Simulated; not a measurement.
## Germanium under biaxial strain, [111] free

How do the gap, the valleys and the masses of Germanium change in a film strained to its substrate, grown along [111]? The cell was relaxed beforehand at this level; its volume lies 0.7 % over that of the starting entry.

Program: an electronic-structure code. Level of theory: DFT r2SCAN, spin-orbit coupling, plane waves, PAW; PAW set soft_1. Results are calculated unless marked as measured.

## (1) Set-up

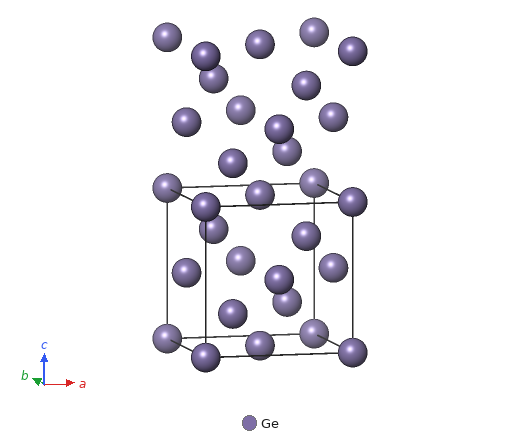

The cell as given, slightly off an axis (germanium purple). 1×1×2 cells are drawn. This picture shows the conventional cell, with its axes. Some periodic images of atoms are drawn too.

## (2) Tighter thresholds

The runs that follow take small differences, which need a base closer to rest than an ordinary relaxation gives.

Contents of input.yaml:

```yaml
crystal:
  lattice:
    - [0.0, 2.8356555606, 2.8356555606]
    - [2.8356555606, 0.0, 2.8356555606]
    - [2.8356555606, 2.8356555606, 0.0]
  atoms:
    - { symbol: Ge, position: [0.5, 0.5, 0.5] }
    - { symbol: Ge, position: [0.75, 0.75, 0.75] }
kpoints:
  mp_grid: { grid: [8, 8, 8] }
hamiltonian:
  xc: r2scan
  pseudopotentials: { kind: paw_fr, paw: { folder: soft_1 } }
scf:
  occupations: { method: fixed }
output:
  forces: true
  stress: true
  eigenvalues: true
magnetization:
  noncollinear: true
  spin_orbit: true
relax:
  adjacent_minimum: "off"
  f_tol: 0.001
  max_steps: 60
  cell: { stress_tol: 0.01 }
```

Run with:

```
dft run input.yaml --threads 4 --pin off --max-ram 9216MiB --backend cpu --events-out ev --progress --plain --runs-dir out
```

Numbers of over 12 decimals in the logs are rounded to 6 here.

What it wrote:

```text
Engine: dft, x86_64-unknown-linux-gnu
Pseudopotentials: kind: paw_fr
Pseudopotential: Ge, paw, valence charge 14, recommended cutoff 500 eV (meta_gga), soft_1/Ge.paw
Functional definition: r2SCAN
  parameter k0 = 0.174
  parameter k1 = 0.065
  parameter a1 = 4.9479
  exchange = r2scan_x(k0 = k0, k1 = k1, a1 = a1)
  correlation = r2scan_c
[...]
F+E_penalty+E_count = -8600.35676706 eV   max|allowed force component| = 1.156e-18 eV/Å   (the final SCF, on the basis selected at the relaxed cell)
  cell:  # Å, volume = 45.6027 Å³
    - [0.0, 2.8356555606, 2.8356555606]
    - [2.8356555606, 0.0, 2.8356555606]
    - [2.8356555606, 2.8356555606, 0.0]
  atoms:
    - { symbol: Ge, position: [0.5, 0.5, 0.5] }
    - { symbol: Ge, position: [0.75, 0.75, 0.75] }
[key lines of the parts left out:]
SCF converged after 6 iterations
Magnetization: |M| = 0.0000 μB,  M = (+0.0000, +0.0000, +0.0000) μB
Free energy (F): -8600.356767 eV
Fermi energy:    8.346017 eV
P = ⅓ Tr σ = 0.0019 GPa (0.019 kbar)
```

It took 12 s on 4 threads of Intel Xeon at 2.70GHz, shared host; peak memory 0.69 GiB; 40 s of CPU time.

Little changed from the start: no atom moved by 0.005 Å and no cell edge by 0.1 %.

This step gave:

```yaml
free_energy: -8600.3568 eV
pressure: 0.001873 GPa
energy_per_atom: -4300.1784 eV
volume_per_atom: 22.80 Å³/atom
vbm_k: 0, 0, 0
cbm_k: 0, 0, 0
gap_on_the_ground_state_mesh: 0.2814 eV
direct_gap_on_the_ground_state_mesh: 0.2814 eV
```

## (3) Cell, strain +0 %

A single point: the atoms stay put, and the electrons are solved self-consistently.

The unstrained member of the series.

Edit input.yaml of step 2 so:

```diff
@@ -14,3 +14,3 @@
 scf:
-  occupations: { method: fixed }
+  occupations: { method: gaussian, width: 0.02 }
 output:
@@ -22,6 +22 @@
   spin_orbit: true
-relax:
-  adjacent_minimum: "off"
-  f_tol: 0.001
-  max_steps: 60
-  cell: { stress_tol: 0.01 }
```

What it wrote:

```text
[...]
Crystal: 2 atoms, lattice volume = 45.603 Å³
Basis set: ecut = 500 eV, 1139 PW (Γ), exchange–correlation on 120×120×120 points (64 copies of the dense FFT grid, shifted against one another)
Bands: 36, of which v1, the nominal top of the filled ones, is band 28 counted from 1 (27 counted from 0)
[...]
k-point 0: bands = [... 24 lower, 8.3460, 8.3460, 8.3460, 8.3460, 8.6273, 8.6273, 10.8360, 10.8360, ... 4 higher]
  k-point 1: bands = [... 24 lower, 7.8090, 7.8090, 7.9951, 7.9951, 9.5470, 9.5470, 11.3729, 11.3729, ... 4 higher]
  k-point 2: bands = [... 24 lower, 7.2375, 7.2375, 7.4202, 7.4202, 9.1835, 9.1835, 12.0461, 12.0461, ... 4 higher]
  k-point 28: bands = [... 24 lower, 4.1961, 4.1961, 4.2702, 4.2702, 12.8524, 12.8524, 12.9853, 12.9853, ... 4 higher]
[key lines of the parts left out:]
SCF converged after 6 iterations
Magnetization: |M| = 0.0000 μB,  M = (+0.0000, +0.0000, +0.0000) μB
Free energy (F): -8600.356767 eV
Fermi energy:    8.487133 eV
P = ⅓ Tr σ = 0.0018 GPa (0.018 kbar)
```

Wall time 4.3 s (4 threads); peak memory 0.65 GiB.

The pressure is 0.00 GPa.

The run ends at a pressure of 0.00 GPa.

## (4) Band edges, strain +0 %

Central differences along 13 directions give the curvature at each extremum. Two step lengths are used, which the caption names.

input.yaml, the sections that differ from step 3:

```yaml
scf:
  occupations: { method: gaussian, width: 0.01 }
  n_extra_bands: 16
output:
  eigenvalues: true
  eigenstates:
    kpoints:
      - [0.0, 0.0, 0.0]
      - [0.0, 0.003610469, 0.003610469]
      - [0.003610469, 0.0, 0.003610469]
      - [0.003610469, 0.003610469, 0.0]
      - [0.002552987, 0.002552987, 0.005105974]
      - [-0.002552987, 0.002552987, 0.0]
      - [0.002552987, 0.005105974, 0.002552987]
      - [-0.002552987, 0.0, 0.002552987]
      [... 204 more points cut here ...]
checkpoint:
  read: start.run
  write: ck
  compress: false
  write_wavefunctions: false
  write_every: 100000
# crystal, kpoints, hamiltonian, magnetization: as in step 3
```

What it wrote:

```text
[...]
Crystal: 2 atoms, lattice volume = 45.603 Å³
Basis set: ecut = 500 eV, 1139 PW (Γ), exchange–correlation on 120×120×120 points (64 copies of the dense FFT grid, shifted against one another)
Bands: 44, of which v1, the nominal top of the filled ones, is band 28 counted from 1 (27 counted from 0)
Symmetry: 48 space group operations + 48 with time reversal
[...]
k-point 0: bands = [... 24 lower, 8.3460, 8.3460, 8.3460, 8.3460, 8.6274, 8.6274, 10.8360, 10.8360, ... 12 higher]
  k-point 1: bands = [... 24 lower, 7.8090, 7.8090, 7.9951, 7.9951, 9.5471, 9.5471, 11.3729, 11.3729, ... 12 higher]
  k-point 2: bands = [... 24 lower, 7.2375, 7.2375, 7.4202, 7.4202, 9.1835, 9.1835, 12.0461, 12.0461, ... 12 higher]
  k-point 28: bands = [... 24 lower, 4.1961, 4.1961, 4.2702, 4.2702, 12.8525, 12.8525, 12.9854, 12.9854, ... 12 higher]
[key lines of the parts left out:]
SCF converged after 2 iterations
Magnetization: |M| = 0.0000 μB,  M = (+0.0000, +0.0000, +0.0000) μB
Free energy (F): -8600.356767 eV
Fermi energy:    8.486799 eV
```

Run time: 25 s. Hardware: 4 threads; peak memory 0.88 GiB.

Principal masses from central differences at 0.008 and 0.03 1/Å; none where several bands meet, where no mass tensor could be fitted or where the gap at the point is too small for a parabola. Band extrema:

```
      band  point  k1      k2      k3  valleys in the zone  degeneracy  E - E_VBM (eV)  direct gap there (eV)  m1 (m_e)  m2 (m_e)  m3 (m_e)  DOS mass of one valley (m_e)  conductivity mass (m_e)  non-parabolicity (1/eV)
conduction      Γ   0       0       0                    1           2          0.2814                 0.2814    0.0162    0.0162    0.0162                        0.0162                   0.0162                        3
conduction      L   0       0    -0.5                    4           2          0.3479                  1.824    0.0793    0.0793      1.66                         0.218                    0.116                      0.5
conduction    Γ-X   0  0.4017  0.4017                    6           2          0.6955                  3.809     0.185     0.185     0.907                         0.315                    0.252                        -
   valence      Γ   0       0       0                    1           4               0                 0.2814         -         -         -                             -                        -                        -
```

The gap is 0.281 eV.

## (5) Cell, strain -0.5 %

The strain in the plane is imposed. The free axis is adjusted in a few runs until its stress vanishes, with the ions relaxed where symmetry leaves them free; the last run is shown.

The cell differs from the one that the last finished run ended in (α 60.0 → 59.7°, β 60.0 → 59.7°, γ 60.0 → 59.7°; other edges change by under 0.2 %).

input.yaml, the sections that differ from step 4:

```yaml
crystal:
  lattice:
    - [0.0126956037, 2.8341728865, 2.8341728865]
    - [2.8341728865, 0.0126956037, 2.8341728865]
    - [2.8341728865, 2.8341728865, 0.0126956037]
  atoms:
    - { symbol: Ge, position: [0.5, 0.5, 0.5] }
    - { symbol: Ge, position: [0.75, 0.75, 0.75] }
scf:
  occupations: { method: gaussian, width: 0.02 }
output:
  forces: true
  stress: true
  eigenvalues: true
relax:
  adjacent_minimum: "off"
  f_tol: 0.001
  max_steps: 60
# kpoints, hamiltonian, magnetization: as in step 4
# checkpoint: removed
```

What it wrote:

```text
[...]
k-point 64: bands = [... 24 lower, 6.8219, 6.8219, 7.0049, 7.0049, 8.9073, 8.9073, 12.3516, 12.3516, ... 4 higher]
--- Relaxed structure (3 steps of the walk, 3 accepted, 0 SCFs on fresh bases) ---
  F+E_penalty+E_count = -8600.35546374 eV   max|allowed force component| = 8.806e-4 eV/Å
  atoms:
    - { symbol: Ge, position: [0.500278, 0.500278, 0.500278] }
    - { symbol: Ge, position: [0.749722, 0.749722, 0.749722] }
[key lines of the parts left out:]
SCF converged after 2 iterations
Magnetization: |M| = 0.0000 μB,  M = (+0.0000, +0.0000, +0.0000) μB
Free energy (F): -8600.355464 eV
Fermi energy:    8.641374 eV
P = ⅓ Tr σ = 0.6143 GPa (6.143 kbar)
```

Run time: 31 s. Hardware: 4 threads; peak memory 0.76 GiB; 1.9 min of CPU time.

No atom moved by 0.005 Å in the relaxation.

With a free strain of +0.17 %, built into this cell, the stress on the free axis is gone.

## (6) Band edges, strain -0.5 %

Contents of input.yaml:

```yaml
crystal:
  lattice:
    - [0.0126956037, 2.8341728865, 2.8341728865]
    - [2.8341728865, 0.0126956037, 2.8341728865]
    - [2.8341728865, 2.8341728865, 0.0126956037]
  atoms:
    - { symbol: Ge, position: [0.5002781976, 0.5002781976, 0.5002781976] }
    - { symbol: Ge, position: [0.7497218024, 0.7497218024, 0.7497218024] }
kpoints:
  mp_grid: { grid: [8, 8, 8] }
hamiltonian:
  xc: r2scan
  pseudopotentials: { kind: paw_fr, paw: { folder: soft_1 } }
scf:
  occupations: { method: gaussian, width: 0.01 }
  n_extra_bands: 16
output:
  eigenvalues: true
  eigenstates:
    kpoints:
      - [0.0, 0.0, 0.0]
      - [1.6165e-05, 0.003608581, 0.003608581]
      - [0.003608581, 1.6165e-05, 0.003608581]
      - [0.003608581, 0.003608581, 1.6165e-05]
      - [0.002563082, 0.002563082, 0.005103304]
      - [-0.002540222, 0.002540222, 0.0]
      - [0.002563082, 0.005103304, 0.002563082]
      - [-0.002540222, 0.0, 0.002540222]
      [... 257 more points cut here ...]
magnetization:
  noncollinear: true
  spin_orbit: true
checkpoint:
  read: start.run
  write: ck
  compress: false
  write_wavefunctions: false
  write_every: 100000
```

What it wrote:

```text
[...]
Crystal: 2 atoms, lattice volume = 45.225 Å³
Basis set: ecut = 500 eV, 1145 PW (Γ), exchange–correlation on 120×120×120 points (64 copies of the dense FFT grid, shifted against one another)
Bands: 44, of which v1, the nominal top of the filled ones, is band 28 counted from 1 (27 counted from 0)
Symmetry: 12 space group operations + 12 with time reversal
[...]
k-point 0: bands = [... 24 lower, 8.4398, 8.4398, 8.4769, 8.4769, 8.8157, 8.8157, 10.9461, 10.9461, ... 12 higher]
  k-point 1: bands = [... 24 lower, 7.9041, 7.9041, 8.0964, 8.0964, 9.6809, 9.6809, 11.4810, 11.4810, ... 12 higher]
  k-point 2: bands = [... 24 lower, 7.3260, 7.3260, 7.5130, 7.5130, 9.3031, 9.3031, 12.1595, 12.1595, ... 12 higher]
  k-point 64: bands = [... 24 lower, 6.8219, 6.8219, 7.0049, 7.0049, 8.9073, 8.9073, 12.3516, 12.3516, ... 12 higher]
[key lines of the parts left out:]
SCF converged after 2 iterations
Magnetization: |M| = 0.0000 μB,  M = (+0.0000, +0.0000, +0.0000) μB
Free energy (F): -8600.355464 eV
Fermi energy:    8.641868 eV
```

The job ended after 34 s (4 threads; peak memory 0.97 GiB).

Principal masses from central differences at 0.008 and 0.03 1/Å; none where several bands meet, where no mass tensor could be fitted or where the gap at the point is too small for a parabola; none for the valence maximum, since another band lies close below it and the curvature changes within a few kT or between the two step lengths. Band extrema:

```
      band  point        k1     k2     k3  valleys in the zone  degeneracy  E - E_VBM (eV)  direct gap there (eV)  m1 (m_e)  m2 (m_e)  m3 (m_e)  DOS mass of one valley (m_e)  conductivity mass (m_e)  non-parabolicity (1/eV)
conduction      Γ         0      0      0                    1           2          0.3389                 0.3389    0.0196    0.0196    0.0201                        0.0197                   0.0197                      2.5
conduction      L         0    0.5      0                    3           2          0.3304                  1.851    0.0793    0.0804      1.66                         0.219                    0.117                      0.5
conduction      L       0.5    0.5    0.5                    1           2          0.4304                  1.902    0.0809    0.0809      1.68                         0.222                    0.119                     0.49
conduction    Γ-X  -1.00e-4  0.403  0.403                    6           2          0.6631                   3.81     0.175     0.197     0.914                         0.316                    0.252                        -
   valence      Γ         0      0      0                    1           2               0                 0.3389         -         -         -                             -                        -                        -
```

The gap is 0.330 eV, +49 meV against the first member of the series.

## (7) Cell, strain +0.5 %

The cell differs from the one that the last finished run ended in (α 59.7 → 60.3°, β 59.7 → 60.3°, γ 59.7 → 60.3°; other edges change by under 0.2 %).

input.yaml, the sections that differ from step 6:

```yaml
crystal:
  lattice:
    - [-0.0126956037, 2.8371382347, 2.8371382347]
    - [2.8371382347, -0.0126956037, 2.8371382347]
    - [2.8371382347, 2.8371382347, -0.0126956037]
  atoms:
    - { symbol: Ge, position: [0.5, 0.5, 0.5] }
    - { symbol: Ge, position: [0.75, 0.75, 0.75] }
scf:
  occupations: { method: gaussian, width: 0.02 }
output:
  forces: true
  stress: true
  eigenvalues: true
relax:
  adjacent_minimum: "off"
  f_tol: 0.001
  max_steps: 60
# kpoints, hamiltonian, magnetization: as in step 6
# checkpoint: removed
```

What it wrote:

```text
[...]
Crystal: 2 atoms, lattice volume = 45.981 Å³
Basis set: ecut = 500 eV, 1193 PW (Γ), exchange–correlation on 120×120×120 points (64 copies of the dense FFT grid, shifted against one another)
Bands: 36, of which v1, the nominal top of the filled ones, is band 28 counted from 1 (27 counted from 0)
[...]
k-point 64: bands = [... 24 lower, 6.5584, 6.5584, 6.7385, 6.7385, 8.4853, 8.4853, 12.0655, 12.0655, ... 4 higher]
--- Relaxed structure (4 steps of the walk, 4 accepted, 0 SCFs on fresh bases) ---
  F+E_penalty+E_count = -8600.35550714 eV   max|allowed force component| = 4.504e-6 eV/Å
  atoms:
    - { symbol: Ge, position: [0.499735, 0.499735, 0.499735] }
    - { symbol: Ge, position: [0.750265, 0.750265, 0.750265] }
[key lines of the parts left out:]
SCF converged after 2 iterations
Magnetization: |M| = 0.0000 μB,  M = (+0.0000, +0.0000, +0.0000) μB
Free energy (F): -8600.355507 eV
Fermi energy:    8.346488 eV
P = ⅓ Tr σ = -0.5801 GPa (-5.801 kbar)
```

It took 45 s on 4 threads; peak memory 0.77 GiB; 2.7 min of CPU time.

Hardly anything moved in the relaxation; the energy changed by under 0.2 meV an atom.

With a free strain of -0.17 %, built into this cell, the stress on the free axis is gone.

## (8) Band edges, strain +0.5 %

Contents of input.yaml:

```yaml
crystal:
  lattice:
    - [-0.0126956037, 2.8371382347, 2.8371382347]
    - [2.8371382347, -0.0126956037, 2.8371382347]
    - [2.8371382347, 2.8371382347, -0.0126956037]
  atoms:
    - { symbol: Ge, position: [0.4997347291, 0.4997347291, 0.4997347291] }
    - { symbol: Ge, position: [0.7502652709, 0.7502652709, 0.7502652709] }
kpoints:
  mp_grid: { grid: [8, 8, 8] }
hamiltonian:
  xc: r2scan
  pseudopotentials: { kind: paw_fr, paw: { folder: soft_1 } }
scf:
  occupations: { method: gaussian, width: 0.01 }
  n_extra_bands: 16
output:
  eigenvalues: true
  eigenstates:
    kpoints:
      - [0.0, 0.0, 0.0]
      - [-1.6165e-05, 0.003612357, 0.003612357]
      - [0.003612357, -1.6165e-05, 0.003612357]
      - [0.003612357, 0.003612357, -1.6165e-05]
      - [0.002542892, 0.002542892, 0.005108644]
      - [-0.002565752, 0.002565752, 0.0]
      - [0.002542892, 0.005108644, 0.002542892]
      - [-0.002565752, 0.0, 0.002565752]
      [... 257 more points cut here ...]
magnetization:
  noncollinear: true
  spin_orbit: true
checkpoint:
  read: start.run
  write: ck
  compress: false
  write_wavefunctions: false
  write_every: 100000
```

What it wrote:

```text
[...]
Crystal: 2 atoms, lattice volume = 45.981 Å³
Basis set: ecut = 500 eV, 1193 PW (Γ), exchange–correlation on 120×120×120 points (64 copies of the dense FFT grid, shifted against one another)
Bands: 44, of which v1, the nominal top of the filled ones, is band 28 counted from 1 (27 counted from 0)
Symmetry: 12 space group operations + 12 with time reversal
[...]
k-point 0: bands = [... 24 lower, 8.2188, 8.2188, 8.2569, 8.2569, 8.4361, 8.4361, 10.7207, 10.7207, ... 12 higher]
  k-point 1: bands = [... 24 lower, 7.7098, 7.7098, 7.9002, 7.9002, 9.4108, 9.4108, 11.2561, 11.2561, ... 12 higher]
  k-point 2: bands = [... 24 lower, 7.1469, 7.1469, 7.3320, 7.3320, 9.0647, 9.0647, 11.9273, 11.9273, ... 12 higher]
  k-point 64: bands = [... 24 lower, 6.5584, 6.5584, 6.7385, 6.7385, 8.4853, 8.4853, 12.0655, 12.0655, ... 12 higher]
[key lines of the parts left out:]
SCF converged after 2 iterations
Magnetization: |M| = 0.0000 μB,  M = (+0.0000, +0.0000, +0.0000) μB
Free energy (F): -8600.355507 eV
Fermi energy:    8.346489 eV
```

It took 37 s on 4 threads; peak memory 0.99 GiB.

Principal masses from central differences at 0.008 and 0.03 1/Å; none where several bands meet, where no mass tensor could be fitted or where the gap at the point is too small for a parabola; none for the valence maximum, since another band lies close below it and the curvature changes within a few kT or between the two step lengths. Band extrema:

```
      band  point   k1      k2      k3  valleys in the zone  degeneracy  E - E_VBM (eV)  direct gap there (eV)  m1 (m_e)  m2 (m_e)  m3 (m_e)  DOS mass of one valley (m_e)  conductivity mass (m_e)  non-parabolicity (1/eV)
conduction      Γ    0       0       0                    1           2          0.1792                 0.1792    0.0117    0.0128    0.0128                        0.0124                   0.0124                      3.9
conduction      L    0     0.5       0                    3           2          0.3246                  1.794    0.0782    0.0792      1.66                         0.217                    0.115                     0.51
conduction      L  0.5     0.5     0.5                    1           2          0.2285                  1.747    0.0776    0.0776      1.64                         0.215                    0.114                     0.52
conduction    Γ-X    0  0.4027  0.4027                    6           2          0.6847                  3.773     0.176     0.198     0.915                         0.317                    0.254                        -
   valence      Γ    0       0       0                    1           2               0                 0.1792         -         -         -                             -                        -                        -
```

The gap is 0.179 eV, -102 meV against the first member of the series.

[end of part 1 of 3]

[Launcher and loader lines and one remark on files are left out of these logs.]

[Logs are printed without paths, hosts, clocks, repeated set-up lines and the standing remarks that a program may print on its own settings, such as how far it seeks lower states.]

[Hosts, paths, dates, database ids (printed as entryN), source tags and the programs' standing remarks are cut or masked in the printed files.]
